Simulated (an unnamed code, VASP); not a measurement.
# CdCl2: VASP beside the unnamed code

One calculation is typed for both programs; each brings its own data sets and cutoff. How far apart do they land?

Main program and level: unnamed code; plane waves, with VASP 6.6.1 beside it; single point at LDA.

The database entry behind the starting cell has ideal inner coordinates that were not refined, so it need not match the best structure at ambient conditions.

### 1. Set-up

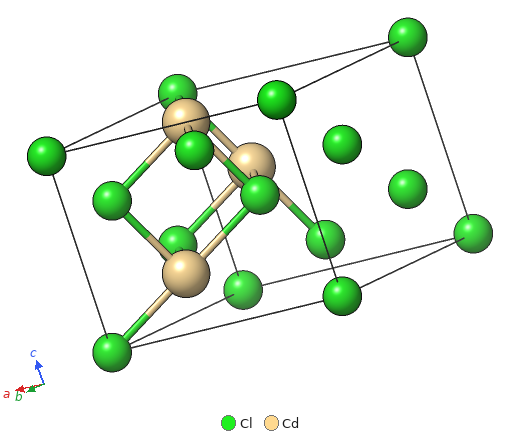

The cell as given, from a free direction (chlorine green, cadmium orange). Bonds to atoms that aren't drawn are left out. Some periodic images of atoms are drawn too.

### 2. The unnamed code: single point, LDA

The unnamed code runs on its default PAW (the set named soft_2) files.

A single point gives forces, pressure and levels at one fixed geometry, so differences don't come from the geometry; what else differs is listed under the comparison.

input.yaml reads:

```yaml
crystal:
  lattice:
    - [0.0, 2.2227985364, -5.82]
    - [5.775, 3.3341978046, 0.0]
    - [5.775, -3.3341978046, 0.0]
  atoms:
    - { symbol: Cl, position: [0.75, 0.75, 0.25] }
    - { symbol: Cd, position: [0.0, 0.0, 0.0] }
    - { symbol: Cd, position: [0.0, 0.3333333333, 0.3333333333] }
    - { symbol: Cd, position: [0.0, 0.6666666667, 0.6666666667] }
    - { symbol: Cl, position: [0.75, 0.0833333333, 0.5833333333] }
    - { symbol: Cl, position: [0.75, 0.4166666667, 0.9166666667] }
    - { symbol: Cl, position: [0.25, 0.25, 0.75] }
    - { symbol: Cl, position: [0.25, 0.5833333333, 0.0833333333] }
    - { symbol: Cl, position: [0.25, 0.9166666667, 0.4166666667] }
hamiltonian:
  xc: lda
  pseudopotentials: { kind: paw }
kpoints:
  mp_grid: { grid: [4, 4, 4] }
scf:
  occupations: { method: gaussian, width: 0.05 }
  n_extra_bands: 6
output:
  forces: true
  stress: true
  eigenvalues: true
```

Launch:

```console
$ dft run input.yaml --threads 4 --pin off --max-ram 9216MiB --backend cpu --events-out ev --progress --plain --runs-dir out
```

Numbers of over 12 decimals in the logs are rounded to 6 here.

The program printed:

```text
scf.n_extra_bands = 6 over 51 filled bands (N_el = 102.0): the run solves 57 bands
Engine: dft, aarch64-unknown-linux-gnu
Pseudopotentials: kind: paw
Pseudopotential: Cl, paw, valence charge 7, recommended cutoff 420 eV (normal), Cl.paw
Pseudopotential: Cd, paw, valence charge 20, recommended cutoff 420 eV (normal), Cd.paw
Functional definition: SPW92
  exchange = slater_x
  correlation = pw_c
Crystal: 9 atoms, lattice volume = 224.128 Å³
Basis set: ecut = 420 eV, 4401 PW (Γ)
Bands: 57, of which v1, the nominal top of the filled ones, is band 51 counted from 1 (50 counted from 0)
Symmetry: 12 space group operations
Space group: R-3m (ITA 166), of the structure as read, at distance tolerance 6.1e-5 Å
k-points: 24 of 64
Non-local potential: Cl, projectors of the file, l = 0: 2, l = 1: 2, l = 2: 2
Non-local potential: Cd, projectors of the file, l = 0: 3, l = 1: 2, l = 2: 2, l = 3: 1
PAW form: soft (Blöchl's): semilocal exchange-correlation on the pseudo side does not see the compensation charge
PAW frozen core: Cl, regenerated for the run's functional, and the local potential with it (the file was generated under x = pbe(κ = 0.804, μ = 0.219515), c = pbe(β = 0.066725))
PAW frozen core: Cd, regenerated for the run's functional, and the local potential with it (the file was generated under x = pbe(κ = 0.804, μ = 0.219515), c = pbe(β = 0.066725))
PAW one-centre angular grid: Cl, 110 points (default); XC on 64 Gauss nodes
PAW one-centre angular grid: Cd, 590 points (default); XC on 64 Gauss nodes
Initial density: superposition of atomic densities (neutral atoms: chi_scale 0, normalization atom), corrected by the library's trained network
Initial wavefunctions: pseudopotential atomic-orbital guess
Functional: x = slater, c = lda
SCF iter   1: F=—  HF=-30627.497115 eV  |F-HF|=—  |Δ(HF+E_count)|=         —  Δρ=8.56e-3  dr2=1.58e-1  ethr=1.77e-3  ⟨swp⟩=7.3  Hψ=5170  notcnv=0
preconditioner: auto → Resta (q_TF=auto, 2.393 Å⁻¹)  ε∞=5.1  [insulator: Δε(μ)=2.986 eV  Ē_g=10.868 eV  σ=0.050 eV  W_gap=1.00  n_scr=54 (ndim 8)  ℏωp=21.9 eV  f_vac=0.121  D(μ)=0.00/eV (n_scr^D=0)  ε∞_Penn≈5.1]
SCF iter   2: F=—  HF=-30627.452699 eV  |F-HF|=—  |Δ(HF+E_count)|=   4.44e-2  Δρ=3.87e-3  dr2=3.20e-2  ethr=1.55e-4  ⟨swp⟩=2.3  Hψ=2547  notcnv=0  defer=17
SCF iter   3: F=—  HF=-30627.443336 eV  |F-HF|=—  |Δ(HF+E_count)|=   9.36e-3  Δρ=9.10e-4  dr2=1.26e-3  ethr=3.14e-5  ⟨swp⟩=2.0  Hψ=1735  notcnv=0  defer=17
SCF iter   4: F=—  HF=-30627.443251 eV  |F-HF|=—  |Δ(HF+E_count)|=   8.54e-5  Δρ=2.62e-4  dr2=1.46e-4  ethr=1.23e-6  ⟨swp⟩=3.0  Hψ=2826  notcnv=0  defer=17
SCF iter   5: F=—  HF=-30627.443259 eV  |F-HF|=—  |Δ(HF+E_count)|=   8.30e-6  Δρ=6.54e-5  dr2=1.28e-5  ethr=1.44e-7  ⟨swp⟩=3.0  Hψ=2837  notcnv=0  defer=17
SCF iter   6: F=—  HF=-30627.443074 eV  |F-HF|=—  |Δ(HF+E_count)|=   1.85e-4  Δρ=1.42e-5  dr2=1.12e-6  ethr=1.25e-8  ⟨swp⟩=2.0  Hψ=1977  notcnv=0  defer=17
SCF iter   7: F=-30627.443074 eV  HF=-30627.443074 eV  |F-HF|=1.35e-8  |Δ(HF+E_count)|=   1.28e-7  Δρ=4.37e-6  dr2=4.76e-8  ethr=9.80e-11  ⟨swp⟩=8.8  Hψ=5964  notcnv=0
SCF 1 converged in 7 iterations: F = -30627.443074 eV  dr2 = 4.76e-8
  greatest PAW one-centre occupation: 1.000 electrons in one spin orbital (limit 2), on the Cd atom at site 3 (counted from 0), in its partial waves of l = 0
SCF converged after 7 iterations
Free energy (F): -30627.443074 eV
Harris-Foulkes:  -30627.443074 eV  (|F-HF|=1.35e-8)
Internal energy: -30627.443074 eV  (E = F + TS)
E sigma→0 (E₀):  -30627.443074 eV
Fermi energy:    5.207481 eV
--- Per-component energies (eV) ---
  E_band       = -1726.393074
  E_kinetic    = 2474.624365
  E_local      = -14957.387252  (includes V_loc(G=0)·N_el)
  E_nonlocal   = 309.530424
  E_hartree    = 6726.321984
  E_xc         = -1155.947365
  E_vxc        = -1384.886843  (∫ρ·V_xc dr)
  E_paw        = -15598.119084  (= ΣΔE_a)
  E_vpaw       = -1620.930390  (= ΣTr[D̂ρ^β])
  E_aug_tail   = 0.000630  (compensation charges beyond the density's cutoff)
  E_ewald      = -8429.909433
  E_core_change = 3.442657  (= ΣΔE_core)
  E_smearing   = -0.000000  (= −TS)
  E_closure    = 0.000000  (closes the sum)
  Σ components = -30627.443074   (vs F -30627.443074, Δ=0.00e0)
--- Forces (eV/Å), atoms counted from 1 ---
  atom   1  Cl    -0.00000000    -0.00000206    -0.46175966
  atom   2  Cd     0.00000000     0.00000000     0.00000000
  atom   3  Cd     0.00000000     0.00000000     0.00000000
  atom   4  Cd     0.00000000     0.00000000     0.00000000
  atom   5  Cl    -0.00000000    -0.00000206    -0.46175966
  atom   6  Cl     0.00000000    -0.00000206    -0.46175966
  atom   7  Cl    -0.00000000     0.00000206     0.46175966
  atom   8  Cl     0.00000000     0.00000206     0.46175966
  atom   9  Cl     0.00000000     0.00000206     0.46175966
  max |Σ_I F_I| component: 1.45e-19 eV/Å
--- Stress (GPa, compression-positive) ---
       -3.736296      -0.000000      -0.000000
       -0.000000      -3.736209      -0.000002
       -0.000000      -0.000002      -3.355254
  P = ⅓ Tr σ = -3.6093 GPa (-36.093 kbar)
--- Band table (eV; the first three rows and the last of 24) ---
  k-point 0: bands = [... 47 lower, 3.3220, 3.4379, 3.4379, 3.4574, 6.7462, 8.6304, 8.6304, 9.4868, ... 2 higher]
  k-point 1: bands = [... 47 lower, 3.2686, 3.3366, 3.3819, 3.5295, 7.4727, 8.5312, 8.5626, 10.1518, ... 2 higher]
  k-point 2: bands = [... 47 lower, 3.0779, 3.2829, 3.5396, 3.5396, 8.3517, 8.3517, 8.3584, 10.7065, ... 2 higher]
  k-point 23: bands = [... 47 lower, 2.9408, 3.2829, 3.4190, 3.4190, 8.3501, 8.3501, 8.3584, 10.7065, ... 2 higher]
```

Wall time 4.6 s (4 threads of Arm Neoverse V1, shared host); peak memory 0.68 GiB.

In the SCF lines HF is the Harris–Foulkes energy and dr2 the Hartree energy of the density residual, in eV; the loop may stop once dr2 is under the threshold and the program's other checks hold. Hψ counts applications of the Hamiltonian.

The run ends at a pressure of -3.61 GPa, with forces up to 0.46 eV/Å.

### 3. VASP: single point, LDA

The same cell, functional (in two slightly different forms), mesh and smearing now go to VASP, with its own data sets and cutoff.

Lines of VASP's logs that name or quote its potential files are left out.

INCAR reads:

```
SYSTEM = CdCl2
PREC = Accurate
ENCUT = 400
EDIFF = 1E-05
NELM = 100
ISMEAR = 0
SIGMA = 0.05
LREAL = .FALSE.
ALGO = Normal
GGA = CA
NBANDS = 48
LWAVE = .FALSE.
LCHARG = .FALSE.
KPAR = 8
ICORELEVEL = 1
```

POSCAR reads:

```
CdCl2
1.0
    0.0000000000      2.2227985364     -5.8200000000
    5.7750000000      3.3341978046      0.0000000000
    5.7750000000     -3.3341978046      0.0000000000
Cl Cd Cl
1 3 5
Direct
    0.7500000000      0.7500000000      0.2500000000
    0.0000000000      0.0000000000      0.0000000000
    0.0000000000      0.3333333333      0.3333333333
    0.0000000000      0.6666666667      0.6666666667
    0.7500000000      0.0833333333      0.5833333333
    0.7500000000      0.4166666667      0.9166666667
    0.2500000000      0.2500000000      0.7500000000
    0.2500000000      0.5833333333      0.0833333333
    0.2500000000      0.9166666667      0.4166666667
```

KPOINTS reads:

```
Automatic mesh
0
Gamma
4 4 4
0 0 0
```

PAW data sets: Cl, Cd and Cl (PBE family, release 64).

Launch:

```console
$ mpirun -np 8 vasp_std
```

The program printed:

```text
[banner, memory and clock lines left out]
running    8 mpi-ranks, on    1 nodes
 distrk:  each k-point on    1 cores,    8 groups
 distr:  one band on    1 cores,    1 groups

 POSCAR found type information on POSCAR ClCdCl
 POSCAR found :  3 types and       9 ions
|                                                                             |
|           W    W    AA    RRRRR   N    N  II  N    N   GGGG   !!!           |
|           W    W   A  A   R    R  NN   N  II  NN   N  G    G  !!!           |
|           W    W  A    A  R    R  N N  N  II  N N  N  G       !!!           |
|           W WW W  AAAAAA  RRRRR   N  N N  II  N  N N  G  GGG   !            |
|           WW  WW  A    A  R   R   N   NN  II  N   NN  G    G                |
|           W    W  A    A  R    R  N    N  II  N    N   GGGG   !!!           |
|                                                                             |
|     For optimal performance we recommend to set                             |
|       NCORE = 2 up to number-of-cores-per-socket                            |
|     NCORE specifies how many cores store one orbital (NPAR=cpu/NCORE).      |
|     This setting can greatly improve the performance of VASP for DFT.       |
|     The default, NCORE=1 might be grossly inefficient on modern             |
|     multi-core architectures or massively parallel machines. Do your        |
|     Unfortunately you need to use the default for GW and RPA                |
|     calculations (for HF NCORE is supported but not extensively tested      |
|     yet).                                                                   |
|                                                                             |

|                                                                             |
|               ----> ADVICE to this user running VASP <----                  |
|                                                                             |
|     You enforced a specific xc type in the INCAR file but a different       |
|     [... a line on the potential file left out ...]
|     I HOPE YOU KNOW WHAT YOU ARE DOING!                                     |
|                                                                             |

 LDA part: xc-table for (Slater(with rela. corr.)+CA(PZ))
 , standard interpolation
 POSCAR, INCAR and KPOINTS ok, starting setup
 FFT: planning ... GRIDC
 FFT: planning ... GRID_SOFT
 FFT: planning ... GRID
 WAVECAR not read
 entering main loop
       N       E                     dE             d eps       ncg     rms          rms(c)
DAV:   1     0.528182814083E+03    0.52818E+03   -0.32725E+04  2320   0.120E+03
DAV:   2     0.111432717532E+02   -0.51704E+03   -0.50211E+03  2752   0.318E+02
DAV:   3    -0.289871594571E+02   -0.40130E+02   -0.39856E+02  2680   0.897E+01
DAV:   4    -0.296303919673E+02   -0.64323E+00   -0.64230E+00  2704   0.120E+01
DAV:   5    -0.296442313703E+02   -0.13839E-01   -0.13838E-01  2784   0.171E+00    0.133E+01
DAV:   6    -0.279658158252E+02    0.16784E+01   -0.34173E+00  3104   0.184E+01    0.111E+01
DAV:   7    -0.278781839981E+02    0.87632E-01   -0.11559E+00  2680   0.519E+00    0.546E+00
DAV:   8    -0.278653862920E+02    0.12798E-01   -0.29126E-01  2680   0.408E+00    0.789E-01
DAV:   9    -0.278540436467E+02    0.11343E-01   -0.36977E-02  2752   0.179E+00    0.351E-01
DAV:  10    -0.278543414745E+02   -0.29783E-03   -0.40545E-03  2616   0.281E-01    0.162E-01
DAV:  11    -0.278543676195E+02   -0.26145E-04   -0.97399E-05  2768   0.494E-02    0.480E-02
DAV:  12    -0.278543745805E+02   -0.69610E-05   -0.15430E-05  1768   0.273E-02
   1 F= -.27854375E+02 E0= -.27854375E+02  d E =-.708092E-13
```

From OUTCAR (step 3):

```text
ion  position               nearest neighbor table
   1  0.750  0.750  0.250-   2 2.66   3 2.66   4 2.66
   2  0.000  0.000  0.000-   1 2.66   7 2.66   6 2.66   5 2.66   8 2.66   9 2.66
   3  0.000  0.333  0.333-   6 2.66   9 2.66   8 2.66   5 2.66   1 2.66   7 2.66
   4  0.000  0.667  0.667-   5 2.66   8 2.66   6 2.66   9 2.66   1 2.66   7 2.66
   5  0.750  0.083  0.583-   4 2.66   3 2.66   2 2.66
   6  0.750  0.417  0.917-   3 2.66   4 2.66   2 2.66
   7  0.250  0.250  0.750-   2 2.66   3 2.66   4 2.66
   8  0.250  0.583  0.083-   4 2.66   3 2.66   2 2.66
   9  0.250  0.917  0.417-   3 2.66   4 2.66   2 2.66

  LATTYP: Found a base centered monoclinic cell.
 ALAT       =     6.6683956092
 B/A-ratio  =     1.7320508076
 C/A-ratio  =     0.9342617201
 COS(beta)  =    -0.3567879601

 Subroutine GETGRP returns: Found  2 space group operations
 (whereof  2 operations were pure point group operations)

The static configuration has the point symmetry C_1h.

 Found     24 irreducible k-points:

   k-points           NKPTS =     24   k-points in BZ     NKDIM =     24   number of bands    NBANDS=     48

   dimension x,y,z NGX =    42 NGY =   48 NGZ =   48
   dimension x,y,z NGXF=    84 NGYF=   96 NGZF=   96

   ENCUT  =  400.0 eV  29.40 Ry    5.42 a.u.  10.16 10.87 10.87*2*pi/ulx,y,z

   NELECT =      78.0000    total number of electrons

 k-points in reciprocal lattice and weights: Automatic mesh
   0.00000000  0.00000000  0.00000000       0.016
   0.25000000  0.00000000  0.00000000       0.031
   0.50000000  0.00000000  0.00000000       0.016
  -0.00000000  0.25000000 -0.00000000       0.062
   0.25000000  0.25000000 -0.00000000       0.062
   0.50000000  0.25000000 -0.00000000       0.062
  -0.25000000  0.25000000 -0.00000000       0.062
  -0.00000000  0.50000000 -0.00000000       0.031
   0.25000000  0.50000000 -0.00000000       0.062
[...]
0.25000000  0.50000000  0.50000000       0.031
   0.50000000  0.50000000  0.50000000       0.016

 the core state eigenenergies are
   1-  1s  -2743.0985  2s   -244.7658  2p   -183.6763
   2-  1s -26514.8406  2s  -3931.9343  2p  -3527.1953  3s   -728.7488  3p   -596.0379
       3d   -388.4915  4s   -100.8194  4p    -61.8676
   3-  1s -26514.8406  2s  -3931.9344  2p  -3527.1953  3s   -728.7488  3p   -596.0379
       3d   -388.4915  4s   -100.8195  4p    -61.8676
   4-  1s -26514.8406  2s  -3931.9344  2p  -3527.1953  3s   -728.7488  3p   -596.0379
       3d   -388.4915  4s   -100.8195  4p    -61.8676
   5-  1s  -2743.0985  2s   -244.7658  2p   -183.6763
   6-  1s  -2743.0985  2s   -244.7658  2p   -183.6763
   7-  1s  -2743.0985  2s   -244.7659  2p   -183.6763
   8-  1s  -2743.0985  2s   -244.7659  2p   -183.6763
   9-  1s  -2743.0985  2s   -244.7659  2p   -183.6763

 E-fermi :  -0.2615

 k-point     1 :       0.0000    0.0000    0.0000
  band No.  band energies     occupation
    ...
     35      -0.8515      2.00000
     36      -0.8515      2.00000
     37      -0.7359      2.00000
     38      -0.7359      2.00000
     39      -0.7109      2.00000
     40       2.5860      0.00000
     41       4.4834      0.00000
     42       4.4834      0.00000
     43       5.3342      0.00000
     44       7.3376      0.00000
    ...

 k-point     2 :       0.2500    0.0000    0.0000
  band No.  band energies     occupation
    ...
     35      -1.0537      2.00000
     36      -0.8699      2.00000
     37      -0.8699      2.00000
     38      -0.6603      2.00000
     39      -0.6603      2.00000
     40       3.1898      0.00000
     41       4.4839      0.00000
     42       4.4839      0.00000
     43       5.3753      0.00000
     44       7.3393      0.00000
    ...

 k-point     3 :       0.5000    0.0000    0.0000
  band No.  band energies     occupation
    ...
     35      -1.0239      2.00000
     36      -0.8943      2.00000
     37      -0.8943      2.00000
     38      -0.6024      2.00000
     39      -0.6024      2.00000
     40       3.7964      0.00000
     41       4.4844      0.00000
     42       4.4844      0.00000
     43       5.3596      0.00000
     44       7.3409      0.00000
    ...

  Total       -4.8981475     -4.8991757     -4.4785410      0.0000000      0.0002642      0.0000000
  in kB      -35.0143531    -35.0217035    -32.0148010      0.0000000      0.0018885      0.0000000
  external PRESSURE =     -34.0169525 kB  Pullay stress =       0.0000000 kB

  energy-cutoff  :      400.00
  volume of cell :      224.13
      direct lattice vectors                 reciprocal lattice vectors
     0.000000000  2.222798536 -5.820000000     0.000000000  0.000000000 -0.171821306
     5.775000000  3.334197805  0.000000000     0.086580087  0.149961109  0.057273769
     5.775000000 -3.334197805  0.000000000     0.086580087 -0.149961109 -0.057273769

 POSITION                                       TOTAL-FORCE (eV/Angst)
 -----------------------------------------------------------------------------------
      5.77500      3.33420     -4.36500         0.000000     -0.000008     -0.399296
      0.00000      0.00000      0.00000         0.000000     -0.000004      0.000005
      3.85000      0.00000      0.00000         0.000002     -0.000001      0.000007
      7.70000      0.00000      0.00000        -0.000002     -0.000001      0.000007
      3.85000      0.00000     -4.36500        -0.000019     -0.000018     -0.399300
      7.70000      0.00000     -4.36500         0.000019     -0.000018     -0.399300
      5.77500     -1.11140     -1.45500         0.000000     -0.000006      0.399298
      3.85000      2.22280     -1.45500        -0.000013      0.000027      0.399290
      7.70000      2.22280     -1.45500         0.000013      0.000027      0.399290
 -----------------------------------------------------------------------------------
    total drift:                                0.000000      0.000022     -0.000037

  FREE ENERGIE OF THE ION-ELECTRON SYSTEM (eV)
  ---------------------------------------------------
  free  energy   TOTEN  =       -27.8543745805 eV

  energy  without entropy=      -27.8543745805  energy(sigma->0) =      -27.85437458

[... 3 further parts left out ...]
```

The run ends at a pressure of -3.40 GPa, with forces up to 0.40 eV/Å.

### 4. Differences

Known differences besides the PAW data sets themselves: the two LDA forms differ slightly; the data sets hold 102 valence electrons in the unnamed code (default PAW (the set named soft_2) files) and 78 in VASP; the cutoff is 420 eV in the unnamed code and 400 eV in VASP; the unnamed code makes its cores anew for this functional, VASP keeps those of its PBE data sets. Total energies have different zeros and are not compared.

Compared:

| quantity | unnamed code | VASP | difference |
| --- | --- | --- | --- |
| pressure (GPa) | -3.61 | -3.40 | -0.21 |
| gap on the k mesh (eV) | 3.078 | 3.093 | -0.014 |

Forces (eV/Å; atoms numbered as in POSCAR):

| atom | unnamed code x, y, z | VASP x, y, z |
| --- | --- | --- |
| Cl1 | 0.000, 0.000, -0.462 | 0.000, 0.000, -0.399 |
| Cd2 | 0.000, 0.000, 0.000 | 0.000, 0.000, 0.000 |
| Cd3 | 0.000, 0.000, 0.000 | 0.000, 0.000, 0.000 |
| Cd4 | 0.000, 0.000, 0.000 | 0.000, 0.000, 0.000 |
| Cl5 | 0.000, 0.000, -0.462 | 0.000, 0.000, -0.399 |
| Cl6 | 0.000, 0.000, -0.462 | 0.000, 0.000, -0.399 |
| Cl7 | 0.000, 0.000, 0.462 | 0.000, 0.000, 0.399 |
| Cl8 | 0.000, 0.000, 0.462 | 0.000, 0.000, 0.399 |
| Cl9 | 0.000, 0.000, 0.462 | 0.000, 0.000, 0.399 |

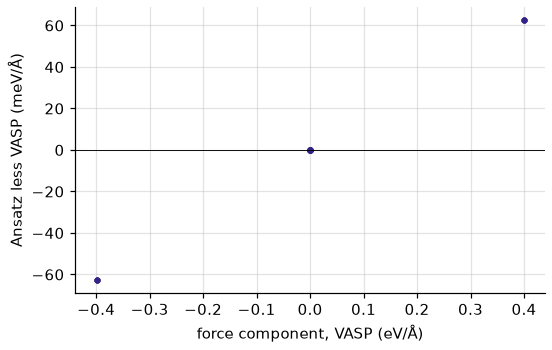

Difference of the force components against their size.

The forces differ by 29 meV/Å r.m.s., which is 15.6 % of the r.m.s. force of 0.19 eV/Å (both taken over all components).

### 5. What moves the difference

The difference is large enough to ask for its cause, so further runs change the set-up of one program at a time, as the table lists.

| run | r.m.s. force difference (meV/Å) |
| --- | --- |
| as above | 29 |
| cores kept as stored, as VASP does, whose cores stay as stored | 28 |
| unnamed code's all-electron LAPW method | 28 |
| unnamed code's larger PAW set (cutoff 900 eV) | 29 |
| norm-conserving potentials (cutoff 1388 eV) | 27 |

Wall times of the further runs, in the table's order: the unnamed code 6.9 s, the unnamed code 41 s, the unnamed code 21 s and the unnamed code 40 s, on 4 threads of Arm Neoverse V1, shared host.

### 6. Summary of results

```yaml
r_m_s_force_difference_single_point_lda: 29 meV/Å
```

In words: The r.m.s. force difference is 29 meV/Å (single point, LDA), beyond the 12 meV/Å picked in this series as the mark of a large difference. For single point, LDA: no further run halves the r.m.s. force difference; only the unnamed code's side was varied, and the unnamed code's runs with other potentials lie closer to each other than to VASP, which for this quantity points to VASP's side; this was not tested here. The all-electron run, which needs no data set, lies 28 meV/Å from VASP, against 29 for the unnamed code's PAW result. Differences of this kind measure data sets and numerical settings, not the functional's error against experiment.

[Lines on the potential files, build, host, timing and source positions are cut from VASP's logs without a mark.]

[Logs are printed without paths, hosts, clocks, repeated set-up lines and the standing remarks that a program may print on its own settings, such as how far it seeks lower states.]

[Hosts, paths, dates, database ids (printed as entryN), source tags and the programs' standing remarks are cut or masked in the printed files.]
